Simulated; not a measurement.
# SiPH (singlet): correlated methods under varied settings at distance Si1–P2 = 3.051 Å

Aim: run SiPH (singlet) at one geometry under a spread of methods and options, and see what each costs and gives.

Method: the settings change from run to run; program: unnamed code, Gaussian basis.

19 further runs of the same task are left out: 1 for a known fault of the program, 15 that didn't finish, 3 set aside as unsound or not needed.

### Step 1. The system

The geometry derives from a PBE0/def2-TZVP stationary point (not a proven minimum). One bond is set to the value named and the two fragments are kept rigid.

3 atoms, charge 0, spin multiplicity 1.

Atoms are counted from 1 here; the program's logs count them from 0.

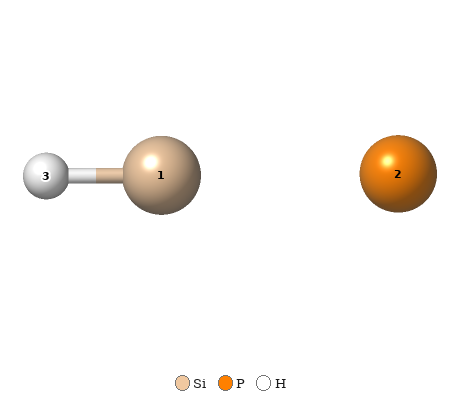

The structure; silicon light orange, phosphorus orange, hydrogen white; atoms are numbered from 1 in the order of the file.

### Step 2. NEVPT2(4,4)/6-31G

The input, in.yaml:

```yaml
crystal:
  periodic: [false, false, false]
  atoms:
    - {symbol: Si, position_ang: [0.000000, 0.000000, 0.522667]}
    - {symbol: P, position_ang: [0.000000, 0.000000, -2.528333]}
    - {symbol: H, position_ang: [0.000000, 0.000000, 2.005667]}
basis:
  gaussian: {orbitals: 6-31G}
correlation: {method: sc_nevpt2, electrons: outside_noble_gas, active_space: {window: {electrons: 4, orbitals: 4}}}
```

On the command line:

```bash
$ dft run in.yaml --threads 1 --pin off --events-out ev --progress --plain --max-ram 2393MiB
```

Log:

```text
Functional definition: HF
  name "HF"
  cite "Fock, Z. Phys. 61, 126 (1930) doi:10.1007/BF01340294"
  parent pbe
  exchange = exact_x
  correlation = 0
312 factors; integrals over basis functions are off by at most 1.9e-4 eV
mean field evaluation 1: about -17136.3767 eV, gradient 2.8e1 eV
mean field evaluation 2: about -17136.3781 eV, gradient 2.8e1 eV
mean field evaluation 4: about -17140.9486 eV, gradient 6.2e0 eV
mean field evaluation 8: about -17141.2510 eV, gradient 2.7e-1 eV
mean field evaluation 16: about -17141.2515 eV, gradient 8.8e-6 eV
mean field evaluation 32: about -17138.9078 eV, gradient 5.5e0 eV
mean field evaluation 64: about -17140.0913 eV, gradient 7.3e-1 eV
mean field evaluation 96: about -17139.3853 eV, gradient 1.8e0 eV
mean field evaluation 128: about -17140.0985 eV, gradient 4.6e-2 eV
mean field evaluation 160: about -17140.9467 eV, gradient 6.2e0 eV
mean field -17141.34258973 eV, -629.9327213531 hartree, gradient 2.2e-6 eV, S^2 0.000000; 16 other end points of the search recorded, 0 dependent functions left out; unrestricted orbitals would lower it
reference -17141.34258973 eV, -629.9327213531 hartree; 15, 15 occupied and 13, 13 virtual orbitals, 312 factors
state -17143.82064628 eV, -630.0237882518 hartree
state -17143.82064628 eV, -630.0237882518 hartree; corrected -17145.06678860 eV, -630.0695831372 hartree
state -17143.66846396 eV, -630.0181956546 hartree
state -17143.66846396 eV, -630.0181956546 hartree; corrected -17145.38135906 eV, -630.0811433884 hartree
state -17143.66846396 eV, -630.0181956546 hartree; corrected -17145.38135906 eV, -630.0811433884 hartree
state -17143.69804781 eV, -630.0192828410 hartree
state -17143.69804781 eV, -630.0192828410 hartree; corrected -17145.06535224 eV, -630.0695303520 hartree
state -17143.66846396 eV, -630.0181956546 hartree; corrected -17145.38135906 eV, -630.0811433884 hartree
state -17143.71457613 eV, -630.0198902456 hartree
state -17143.71457613 eV, -630.0198902456 hartree; corrected -17145.41109711 eV, -630.0822362419 hartree
state -17143.71457613 eV, -630.0198902456 hartree; corrected -17145.41109711 eV, -630.0822362419 hartree
state -17143.65731053 eV, -630.0177857738 hartree
state -17143.65731053 eV, -630.0177857738 hartree; corrected -17145.05464259 eV, -630.0691367797 hartree
state -17143.71457613 eV, -630.0198902456 hartree; corrected -17145.41109711 eV, -630.0822362419 hartree
WARN: the results are in doubt because another end's mean lies 0.106 eV lower, and its corrected mean 0.344 eV higher
Total energy: -17145.41109711 eV, -630.0822362419 hartree
In doubt: another end's mean lies 0.106 eV lower, and its corrected mean 0.344 eV higher
```

It took 2.5 s on 1 thread of Arm Neoverse V2, shared host.

From the report: 36 determinants; active occupations 1.87, 1.42, 0.58, 0.13. Mind the lines of doubt at the end of the log.

### Step 3. CCSDT(Q) on RHF/6-31G

in.yaml, as its differences from that of step 2:

```diff
@@ -8,2 +8,4 @@
   gaussian: {orbitals: 6-31G}
-correlation: {method: sc_nevpt2, electrons: outside_noble_gas, active_space: {window: {electrons: 4, orbitals: 4}}}
+magnetization: {spin_polarized: false}
+correlation: {method: ccsdt_q, electrons: outside_noble_gas}
+scf: {lower_state_search: off}
```

The command is unchanged.

Log:

```text
Functional definition: HF
  name "HF"
  cite "Fock, Z. Phys. 61, 126 (1930) doi:10.1007/BF01340294"
  parent pbe
  exchange = exact_x
  correlation = 0
these checks for a lower state are left out or cut short: stability, starts, cluster_reference, orbital_swaps, neighbouring_geometries, increment
540 factors; integrals over basis functions are off by at most 3.4e-8 eV
mean field evaluation 1: about -17136.3766 eV, gradient 2.8e1 eV
mean field evaluation 2: about -17136.3780 eV, gradient 2.8e1 eV
mean field evaluation 4: about -17140.9488 eV, gradient 6.2e0 eV
mean field evaluation 8: about -17141.2511 eV, gradient 2.7e-1 eV
mean field evaluation 16: about -17141.2516 eV, gradient 7.0e-6 eV
mean field -17141.34267937 eV, -629.9327246476 hartree, gradient 2.2e-6 eV, S^2 0.000000; 0 other end points of the search recorded, 0 dependent functions left out
10 core orbitals not correlated: weight in the atoms' cores, before any rotation towards them, 1.000 or more for the frozen orbitals, at most 0.000 for the correlated occupied ones
reference -17141.34267937 eV, -629.9327246476 hartree; 5, 5 occupied and 13, 13 virtual orbitals, 540 factors
second order -3.26587120 eV of doubles, -0.00000000 eV of singles
cycle   1  -3.36646768 eV  change   -7.8e-1 eV  update   1.6e-1
cycle   2  -3.84474136 eV  change   -4.8e-1 eV  update   1.0e-1
cycle   3  -4.08468241 eV  change   -2.4e-1 eV  update   8.5e-2
cycle   4  -4.25877706 eV  change   -1.7e-1 eV  update   6.9e-2
cycle   5  -4.37144054 eV  change   -1.1e-1 eV  update   6.2e-2
cycle   6  -4.46154033 eV  change   -9.0e-2 eV  update   5.6e-2
cycle   7  -4.52997606 eV  change   -6.8e-2 eV  update   5.3e-2
cycle   8  -4.84694446 eV  change   -3.2e-1 eV  update   5.0e-2
cycle   9  -4.91475481 eV  change   -6.8e-2 eV  update   4.4e-2
cycle  10  -5.19751300 eV  change   -2.8e-1 eV  update   4.2e-2
cycle  11  -5.16017029 eV  change    3.7e-2 eV  update   4.4e-2
cycle  12  -5.24042997 eV  change   -8.0e-2 eV  update   5.6e-2
cycle  13  -5.24012428 eV  change    3.1e-4 eV  update   4.2e-2
cycle  14  -5.24590133 eV  change   -5.8e-3 eV  update   3.5e-2
cycle  15  -5.31013392 eV  change   -6.4e-2 eV  update   5.4e-2
cycle  16  -5.34115037 eV  change   -3.1e-2 eV  update   3.8e-2
cycle  17  -5.44386045 eV  change   -1.0e-1 eV  update   1.9e-2
cycle  18  -5.34048425 eV  change    1.0e-1 eV  update   2.9e-2
cycle  19  -5.43038915 eV  change   -9.0e-2 eV  update   1.2e-2
cycle  20  -5.40213708 eV  change    2.8e-2 eV  update   8.0e-3
cycle  21  -5.40546432 eV  change   -3.3e-3 eV  update   4.4e-3
cycle  22  -5.42924477 eV  change   -2.4e-2 eV  update   5.5e-3
cycle  23  -5.43103541 eV  change   -1.8e-3 eV  update   1.1e-3
cycle  24  -5.43318568 eV  change   -2.2e-3 eV  update   8.2e-4
cycle  25  -5.43372459 eV  change   -5.4e-4 eV  update   5.0e-4
cycle  26  -5.43479888 eV  change   -1.1e-3 eV  update   4.4e-4
cycle  27  -5.43568977 eV  change   -8.9e-4 eV  update   2.3e-4
cycle  28  -5.43608562 eV  change   -4.0e-4 eV  update   1.6e-4
cycle  29  -5.43619617 eV  change   -1.1e-4 eV  update   9.6e-5
cycle  30  -5.43616369 eV  change    3.2e-5 eV  update   5.8e-5
cycle  31  -5.43618026 eV  change   -1.7e-5 eV  update   3.2e-5
cycle  32  -5.43621273 eV  change   -3.2e-5 eV  update   2.1e-5
cycle  33  -5.43623526 eV  change   -2.3e-5 eV  update   1.3e-5
cycle  34  -5.43624174 eV  change   -6.5e-6 eV  update   7.5e-6
cycle  35  -5.43625083 eV  change   -9.1e-6 eV  update   5.2e-6
cycle  36  -5.43626340 eV  change   -1.3e-5 eV  update   3.1e-6
cycle  37  -5.43627073 eV  change   -7.3e-6 eV  update   1.6e-6
cycle  38  -5.43627281 eV  change   -2.1e-6 eV  update   8.9e-7
cycle  39  -5.43627425 eV  change   -1.4e-6 eV  update   6.3e-7
cycle  40  -5.43627426 eV  change   -9.3e-9 eV  update   3.3e-7
cycle  41  -5.43627393 eV  change    3.3e-7 eV  update   2.3e-7
cycle  42  -5.43627368 eV  change    2.5e-7 eV  update   1.2e-7
perturbative correction -0.55747450 eV, -0.0204868101 hartree
WARN: these amplitudes may be one of several solutions (largest doubles amplitude 0.67, level shift 2.94 eV)
Total energy: -17147.33642756 eV, -630.1529908308 hartree
Checks for a lower state left out: stability, starts, cluster_reference, orbital_swaps, neighbouring_geometries, increment
```

It took 1.5 s on 1 thread of Arm Neoverse V2, shared host.

From the report: correlation -5.9937 eV; T1 0.253; largest double amplitude 0.67. The report flags that the cluster equations may have other roots.

### Step 4. CISD/6-31G

in.yaml, as its differences from that of step 3:

```diff
@@ -8,4 +8,3 @@
   gaussian: {orbitals: 6-31G}
-magnetization: {spin_polarized: false}
-correlation: {method: ccsdt_q, electrons: outside_noble_gas}
-scf: {lower_state_search: off}
+correlation: {active_space: {ras: {orbitals: [5, 0, 13], electrons: 10, max_holes: 2, max_particles: 2}, fixed_orbitals: true}}
+scf: {lower_state_search: full}
```

Same command.

Log:

```text
Functional definition: HF
  name "HF"
  cite "Fock, Z. Phys. 61, 126 (1930) doi:10.1007/BF01340294"
  parent pbe
  exchange = exact_x
  correlation = 0
312 factors; integrals over basis functions are off by at most 1.9e-4 eV
mean field evaluation 1: about -17136.3767 eV, gradient 2.8e1 eV
mean field evaluation 2: about -17136.3781 eV, gradient 2.8e1 eV
mean field evaluation 4: about -17140.9486 eV, gradient 6.2e0 eV
mean field evaluation 8: about -17141.2510 eV, gradient 2.7e-1 eV
mean field evaluation 16: about -17141.2515 eV, gradient 8.8e-6 eV
mean field evaluation 32: about -17138.9078 eV, gradient 5.5e0 eV
mean field evaluation 64: about -17140.0913 eV, gradient 7.3e-1 eV
mean field evaluation 96: about -17139.3853 eV, gradient 1.8e0 eV
mean field evaluation 128: about -17140.0985 eV, gradient 4.6e-2 eV
mean field evaluation 160: about -17140.9467 eV, gradient 6.2e0 eV
mean field -17141.34258973 eV, -629.9327213531 hartree, gradient 2.2e-6 eV, S^2 0.000000; 16 other end points of the search recorded, 0 dependent functions left out
reference -17141.34258973 eV, -629.9327213531 hartree; 15, 15 occupied and 13, 13 virtual orbitals, 312 factors
state -17145.22416873 eV, -630.0753667504 hartree
Total energy: -17145.22416873 eV, -630.0753667504 hartree
```

Run time: 0.75 s. Hardware: 1 thread of Arm Neoverse V2, shared host.

From the report: 1,764 determinants.

### Step 5. CASSCF(8,6)/6-31G*

The input, in.yaml:

```yaml
crystal:
  periodic: [false, false, false]
  atoms:
    - {symbol: Si, position_ang: [0.000000, 0.000000, 0.522667]}
    - {symbol: P, position_ang: [0.000000, 0.000000, -2.528333]}
    - {symbol: H, position_ang: [0.000000, 0.000000, 2.005667]}
basis:
  gaussian: {orbitals: "6-31G*"}
hamiltonian: {pseudopotentials: {relativity: none}}
correlation: {active_space: {window: {electrons: 8, orbitals: 6}}}
```

Same command.

Log:

```text
Functional definition: HF
  name "HF"
  cite "Fock, Z. Phys. 61, 126 (1930) doi:10.1007/BF01340294"
  parent pbe
  exchange = exact_x
  correlation = 0
364 factors; integrals over basis functions are off by at most 9.0e-4 eV
mean field evaluation 1: about -17136.9620 eV, gradient 2.8e1 eV
mean field evaluation 2: about -17136.9640 eV, gradient 2.8e1 eV
mean field evaluation 4: about -17141.5230 eV, gradient 5.2e0 eV
mean field evaluation 8: about -17141.7813 eV, gradient 2.7e-2 eV
mean field evaluation 16: about -17141.7807 eV, gradient 1.7e-5 eV
mean field evaluation 32: about -17140.8022 eV, gradient 9.8e-1 eV
mean field evaluation 64: about -17140.7944 eV, gradient 1.3e0 eV
mean field evaluation 96: about -17141.6119 eV, gradient 3.5e0 eV
mean field evaluation 128: about -17136.9620 eV, gradient 2.8e1 eV
mean field -17141.84182211 eV, -629.9510678049 hartree, gradient 2.7e-6 eV, S^2 0.000000; 14 other end points of the search recorded, 0 dependent functions left out
reference -17141.84182211 eV, -629.9510678049 hartree; 15, 15 occupied and 25, 25 virtual orbitals, 364 factors
state -17144.33061326 eV, -630.0425291926 hartree
Total energy: -17144.33061326 eV, -630.0425291926 hartree
```

Wall time 3.5 s (1 thread of Arm Neoverse V2, shared host).

From the report: 225 determinants; active occupations 2.00, 1.97, 1.71, 1.71, 0.30, 0.30.

### Step 6. CASSCF(2,2)/6-31G

in.yaml, as its differences from that of step 5:

```diff
@@ -7,4 +7,3 @@
 basis:
-  gaussian: {orbitals: "6-31G*"}
-hamiltonian: {pseudopotentials: {relativity: none}}
-correlation: {active_space: {window: {electrons: 8, orbitals: 6}}}
+  gaussian: {orbitals: 6-31G}
+correlation: {active_space: {window: {electrons: 2, orbitals: 2}}}
```

Same command.

Log:

```text
Functional definition: HF
  name "HF"
  cite "Fock, Z. Phys. 61, 126 (1930) doi:10.1007/BF01340294"
  parent pbe
  exchange = exact_x
  correlation = 0
312 factors; integrals over basis functions are off by at most 1.9e-4 eV
mean field evaluation 1: about -17136.3767 eV, gradient 2.8e1 eV
mean field evaluation 2: about -17136.3781 eV, gradient 2.8e1 eV
mean field evaluation 4: about -17140.9486 eV, gradient 6.2e0 eV
mean field evaluation 8: about -17141.2510 eV, gradient 2.7e-1 eV
mean field evaluation 16: about -17141.2515 eV, gradient 8.8e-6 eV
mean field evaluation 32: about -17138.9078 eV, gradient 5.5e0 eV
mean field evaluation 64: about -17140.0913 eV, gradient 7.3e-1 eV
mean field evaluation 96: about -17139.3853 eV, gradient 1.8e0 eV
mean field evaluation 128: about -17140.0985 eV, gradient 4.6e-2 eV
mean field evaluation 160: about -17140.9467 eV, gradient 6.2e0 eV
mean field -17141.34258973 eV, -629.9327213531 hartree, gradient 2.2e-6 eV, S^2 0.000000; 16 other end points of the search recorded, 0 dependent functions left out
reference -17141.34258973 eV, -629.9327213531 hartree; 15, 15 occupied and 13, 13 virtual orbitals, 312 factors
state -17143.37193995 eV, -630.0072985983 hartree
Total energy: -17143.37193995 eV, -630.0072985983 hartree
```

Wall time 0.9 s (1 thread of Arm Neoverse V2, shared host).

From the report: 4 determinants; active occupations 1.36, 0.64.

### Step 7. CISDT/6-31G

in.yaml, as its differences from that of step 6:

```diff
@@ -8,2 +8,3 @@
   gaussian: {orbitals: 6-31G}
-correlation: {active_space: {window: {electrons: 2, orbitals: 2}}}
+correlation: {active_space: {ras: {orbitals: [5, 0, 13], electrons: 10, max_holes: 3, max_particles: 3}, fixed_orbitals: true}}
+scf: {lower_state_search: off}
```

Same command.

Log:

```text
Functional definition: HF
  name "HF"
  cite "Fock, Z. Phys. 61, 126 (1930) doi:10.1007/BF01340294"
  parent pbe
  exchange = exact_x
  correlation = 0
these checks for a lower state are left out or cut short: stability, starts, cluster_reference, orbital_swaps, neighbouring_geometries, increment
312 factors; integrals over basis functions are off by at most 1.9e-4 eV
mean field evaluation 1: about -17136.3767 eV, gradient 2.8e1 eV
mean field evaluation 2: about -17136.3781 eV, gradient 2.8e1 eV
mean field evaluation 4: about -17140.9486 eV, gradient 6.2e0 eV
mean field evaluation 8: about -17141.2510 eV, gradient 2.7e-1 eV
mean field evaluation 16: about -17141.2515 eV, gradient 8.8e-6 eV
mean field -17141.34258973 eV, -629.9327213531 hartree, gradient 2.2e-6 eV, S^2 0.000000; 0 other end points of the search recorded, 0 dependent functions left out
reference -17141.34258973 eV, -629.9327213531 hartree; 15, 15 occupied and 13, 13 virtual orbitals, 312 factors
state -17145.66042389 eV, -630.0913988320 hartree
Total energy: -17145.66042389 eV, -630.0913988320 hartree
Checks for a lower state left out: stability, starts, cluster_reference, orbital_swaps, neighbouring_geometries, increment
```

Run time: 1.1 s. Hardware: 1 thread of Arm Neoverse V2, shared host.

From the report: 29,284 determinants.

### Step 8. CISDT/6-31G

in.yaml, as its differences from that of step 7:

```diff
@@ -9,2 +9,3 @@
 correlation: {active_space: {ras: {orbitals: [5, 0, 13], electrons: 10, max_holes: 3, max_particles: 3}, fixed_orbitals: true}}
-scf: {lower_state_search: off}
+accuracy: high
+scf: {lower_state_search: light}
```

Same command.

Log:

```text
Functional definition: HF
  name "HF"
  cite "Fock, Z. Phys. 61, 126 (1930) doi:10.1007/BF01340294"
  parent pbe
  exchange = exact_x
  correlation = 0
551 factors; integrals over basis functions are off by at most 3.5e-9 eV
mean field evaluation 1: about -17136.3765 eV, gradient 2.8e1 eV
mean field evaluation 2: about -17136.3783 eV, gradient 2.8e1 eV
mean field evaluation 4: about -17140.9489 eV, gradient 6.2e0 eV
mean field evaluation 8: about -17141.2511 eV, gradient 2.7e-1 eV
mean field evaluation 16: about -17141.2516 eV, gradient 7.9e-6 eV
mean field evaluation 32: about -17137.6054 eV, gradient 7.8e0 eV
mean field evaluation 64: about -17141.3427 eV, gradient 2.6e-8 eV
mean field evaluation 96: about -17140.0778 eV, gradient 1.5e0 eV
mean field evaluation 128: about -17138.0545 eV, gradient 2.5e0 eV
mean field evaluation 160: about -17140.0959 eV, gradient 5.4e-1 eV
mean field evaluation 192: about -17141.3427 eV, gradient 2.5e-8 eV
mean field -17141.34267941 eV, -629.9327246489 hartree, gradient 2.5e-8 eV, S^2 0.000000; 16 other end points of the search recorded, 0 dependent functions left out
reference -17141.34267941 eV, -629.9327246489 hartree; 15, 15 occupied and 13, 13 virtual orbitals, 551 factors
state -17145.66050954 eV, -630.0914019794 hartree
Total energy: -17145.66050954 eV, -630.0914019794 hartree
```

Wall time 1.5 s (1 thread of Arm Neoverse V2, shared host).

From the report: 29,284 determinants.

(Continued in part 2 of 2.)
